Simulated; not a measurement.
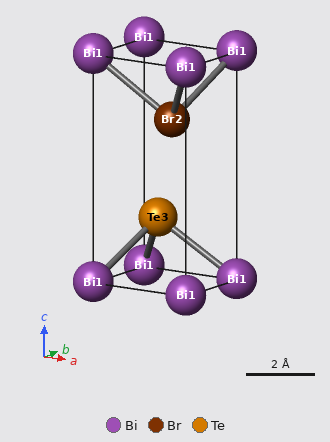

Figure 1. The structure as given in the input (ball-and-stick view of the cell of the calculation, seen slightly off an axis; atoms are numbered from 1 in the order of the input). An atom can appear more than once, as a periodic image. Near neighbours in the periodic cell (some may lie outside the picture): Bi has 3 Br at 3.11 Å and 3 Te at 3.03 Å; Br has 3 Bi at 3.11 Å; Te has 3 Bi at 3.03 Å.

# Single-point calculation, with input and output: BiTeBr

BiTeBr (P3m1, 3 atoms in the cell), computed with DFT PBE, scalar-relativistic, plane waves, PAW, no spin polarisation.

The structure derives from a Materials Project entry. Figures and captions count atoms from 1; the log counts them from 0 in places.

**Input file**
```yaml
crystal:
  lattice:
    - [4.3096245216, 0.0, 0.0]
    - [-2.1548122608, 3.7322443166, 0.0]
    - [0.0, 0.0, 6.8077722265]
  atoms:
    - { symbol: Bi, position: [0.0, 0.0, 0.00614795] }
    - { symbol: Br, position: [0.6666666667, 0.3333333333, 0.73292006] }
    - { symbol: Te, position: [0.3333333333, 0.6666666667, 0.26093199] }
basis:
  ecutwfc: 420
  ecutrho_ratio: 4
kpoints:
  mp_grid: { grid: [6, 6, 4] }
hamiltonian:
  xc: pbe
scf:
  occupations: { method: gaussian, width: 0.05 }
output:
  forces: true
  stress: true
  eigenvalues: true
```

Launched with:
```bash
dft run input.yaml --threads 4 --pin off --max-ram 8192MiB --backend cpu --events-out ev --progress --plain --runs-dir out
```

**Log**
```
Engine: dft, aarch64-unknown-linux-gnu
Pseudopotentials: kind: paw
Pseudopotential: Bi, paw, valence charge 15, recommended cutoff 420 eV (normal), Bi.paw
Pseudopotential: Br, paw, valence charge 7, recommended cutoff 420 eV (normal), Br.paw
Pseudopotential: Te, paw, valence charge 16, recommended cutoff 420 eV (normal), Te.paw
Functional definition: PBE
  parameter kappa = 0.804
  parameter beta = 0.06672455060314922
  exchange = pbe_x(kappa = kappa, mu = beta*pi^2/3)
  correlation = pbe_c(beta = beta)
Crystal: 3 atoms, lattice volume = 109.500 Å³
Basis set: ecut = 420 eV, 2153 PW (Γ), exchange–correlation on 60×60×96 points (8 copies of the dense FFT grid, shifted against one another)
Bands: 23, of which v1, the nominal top of the filled ones, is band 19 counted from 1 (18 counted from 0)
Symmetry: 6 space group operations
Space group: P3m1 (ITA 156), of the structure as read, at distance tolerance 4.8e-5 Å
k-points: 24 of 144 (time reversal used)
Non-local potential: Bi, projectors of the file, l = 0: 2, l = 1: 2, l = 2: 2, l = 3: 2
Non-local potential: Br, projectors of the file, l = 0: 2, l = 1: 2, l = 2: 2
Non-local potential: Te, projectors of the file, l = 0: 2, l = 1: 2, l = 2: 2, l = 3: 2
PAW form: soft (Blöchl's): semilocal exchange-correlation on the pseudo side does not see the compensation charge
PAW one-centre angular grid: Bi, 590 points (default); XC on 64 Gauss nodes
PAW one-centre angular grid: Br, 110 points (default); XC on 64 Gauss nodes
PAW one-centre angular grid: Te, 590 points (default); XC on 64 Gauss nodes
Initial density: superposition of atomic densities (neutral atoms: chi_scale 0, normalization atom), corrected by the library's trained network
Initial wavefunctions: pseudopotential atomic-orbital guess
Functional: x = pbe(κ = 0.804, μ = 0.2195149727645171), c = pbe(β = 0.06672455060314922)
SCF iter   1: F=—  HF=-22161.199766 eV  |F-HF|=—  |Δ(HF+E_count)|=         —  Δρ=1.48e-3  dr2=4.42e-3  ethr=1.77e-3  ⟨swp⟩=7.2  Hψ=2853  notcnv=0
preconditioner: auto → Resta (q_TF=auto, 2.287 Å⁻¹)  ε∞=3.9  [insulator: Δε(μ)=1.288 eV  Ē_g=8.804 eV  σ=0.050 eV  W_gap=1.00  n_scr=22 (ndim 8)  ℏωp=15.1 eV  f_vac=0.073  D(μ)=0.00/eV (n_scr^D=0)  ε∞_Penn≈3.9]
SCF iter   2: F=—  HF=-22161.197654 eV  |F-HF|=—  |Δ(HF+E_count)|=   2.11e-3  Δρ=6.19e-4  dr2=3.19e-4  ethr=1.16e-5  ⟨swp⟩=2.6  Hψ=1233  notcnv=0
SCF iter   3: F=—  HF=-22161.197887 eV  |F-HF|=—  |Δ(HF+E_count)|=   2.34e-4  Δρ=2.80e-4  dr2=6.29e-5  ethr=8.41e-7  ⟨swp⟩=2.1  Hψ=744  notcnv=0
SCF iter   4: F=—  HF=-22161.197999 eV  |F-HF|=—  |Δ(HF+E_count)|=   1.12e-4  Δρ=5.66e-5  dr2=4.32e-6  ethr=1.65e-7  ⟨swp⟩=2.0  Hψ=746  notcnv=0
SCF iter   5: F=—  HF=-22161.198006 eV  |F-HF|=—  |Δ(HF+E_count)|=   7.68e-6  Δρ=1.56e-5  dr2=4.22e-7  ethr=1.14e-8  ⟨swp⟩=2.0  Hψ=758  notcnv=0
SCF iter   6: F=-22161.198007 eV  HF=-22161.198007 eV  |F-HF|=1.89e-8  |Δ(HF+E_count)|=   7.31e-7  Δρ=3.70e-6  dr2=2.71e-8  ethr=2.63e-10  ⟨swp⟩=8.0  Hψ=3003  notcnv=0
SCF 1 converged in 6 iterations: F = -22161.198007 eV  dr2 = 2.71e-8
  greatest PAW one-centre occupation: 0.998 electrons in one spin orbital (limit 2), on the Te atom at site 2 (counted from 0), in its partial waves of l = 2
```

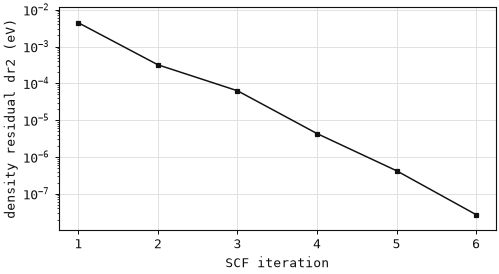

Figure 2. Convergence of the self-consistent field: density residual dr2 against the SCF iteration. The residual falls at every step.

```
SCF converged after 6 iterations
Free energy (F): -22161.198007 eV
Harris-Foulkes:  -22161.198007 eV  (|F-HF|=1.89e-8)
Internal energy: -22161.198007 eV  (E = F + TS)
E sigma→0 (E₀):  -22161.198007 eV
Fermi energy:    6.243001 eV
--- Per-component energies (eV) ---
  E_band       = -462.529125
  E_kinetic    = 613.837540
  E_local      = -3798.991704  (includes V_loc(G=0)·N_el)
  E_nonlocal   = 321.596993
  E_hartree    = 1714.819093
  E_xc         = -539.872541
  E_vxc        = -351.381324  (∫ρ·V_xc dr)
  E_paw        = -17571.597854  (= ΣΔE_a)
  E_vpaw       = -677.230583  (= ΣTr[D̂ρ^β])
  E_aug_tail   = -0.000622  (compensation charges beyond the density's cutoff)
  E_ewald      = -2900.988912
  E_smearing   = -0.000000  (= −TS)
  E_closure    = 0.000000  (closes the sum)
  Σ components = -22161.198007   (vs F -22161.198007, Δ=0.00e0)
--- Forces (eV/Å), atoms counted from 1 ---
  atom   1  Bi    -0.00000000     0.00000000    -0.04853158
  atom   2  Br     0.00000000    -0.00000000    -0.05981665
  atom   3  Te     0.00000000     0.00000000     0.10830512
  max |Σ_I F_I| component: 4.31e-5 eV/Å
--- Stress (GPa, compression-positive) ---
        0.959974       0.000000      -0.000000
        0.000000       0.959974       0.000000
       -0.000000       0.000000       0.924832
  P = ⅓ Tr σ = 0.9483 GPa (9.483 kbar)
--- Band table (eV; the first three rows and the last of 24) ---
  k-point 0: bands = ["-30.2622", "-30.2622", "-30.2461", "-30.2461", "-30.2389", "-16.9427", "-16.9427", "-16.9352", "-16.9294", "-16.9294", "-8.7090", "-6.1972", "-2.6456", "3.7497", "3.8611", "3.8611", "4.9130", "5.0761", "5.0761", "7.2595", "8.0670", "8.0670", "11.9878"]
  k-point 1: bands = ["-30.2622", "-30.2622", "-30.2461", "-30.2461", "-30.2389", "-16.9426", "-16.9426", "-16.9352", "-16.9293", "-16.9293", "-8.6963", "-6.2485", "-2.5510", "3.4307", "3.8510", "3.8510", "5.1180", "5.1180", "5.2756", "7.0911", "7.9788", "7.9788", "12.1017"]
  k-point 2: bands = ["-30.2622", "-30.2622", "-30.2461", "-30.2461", "-30.2389", "-16.9426", "-16.9426", "-16.9352", "-16.9293", "-16.9293", "-8.6833", "-6.2986", "-2.4555", "3.1883", "3.8414", "3.8414", "5.1608", "5.1608", "5.6005", "6.8855", "7.8916", "7.8916", "11.9419"]
  k-point 23: bands = ["-30.2614", "-30.2613", "-30.2464", "-30.2464", "-30.2380", "-16.9459", "-16.9415", "-16.9302", "-16.9300", "-16.9254", "-8.2993", "-4.6245", "-4.2715", "1.7678", "2.1146", "2.2394", "4.4102", "4.8124", "5.1566", "7.9322", "8.8017", "9.1765", "12.8409"]
```

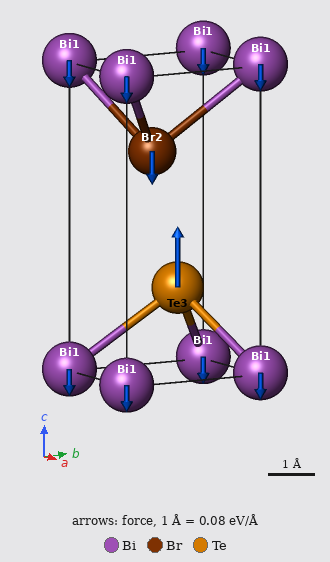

Figure 3. Forces on the atoms as blue arrows (ball-and-stick view of the cell of the calculation, seen at an oblique angle; atoms are numbered from 1 in the order of the input). The largest act on Te3 (0.11 eV/Å); Br2 (0.06 eV/Å); Bi1 (0.05 eV/Å). The geometry is not a stationary point of this energy.

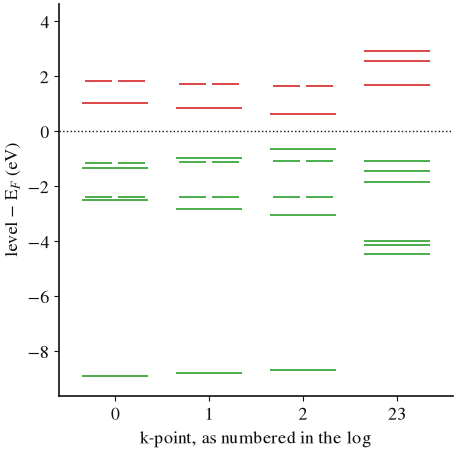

Figure 4. Kohn–Sham levels near the Fermi level (dotted) at the few k-points that the log prints; levels within 0.02 eV of each other stand side by side. Among these points the highest filled and lowest empty levels are 1.29 eV apart, which is the gap on the mesh.

**Results in brief**

```csv
quantity,value
outcome,converged
space group (tolerance 0.01 Å),P3m1 (156)
electrons treated,38
free energy,−22161.1980 eV
Fermi energy,6.243 eV
gap on the k-point mesh,1.29 eV
pressure,0.95 GPa
largest force (length of the vector),0.108 eV/Å
hardware,"4 threads of Arm Neoverse V1, 24 GiB of memory available, shared host"
wall time,2 s (CPU time 5.9 s)
peak memory,0.39 GiB
```

Spin–orbit coupling is left out, which matters for Bi.
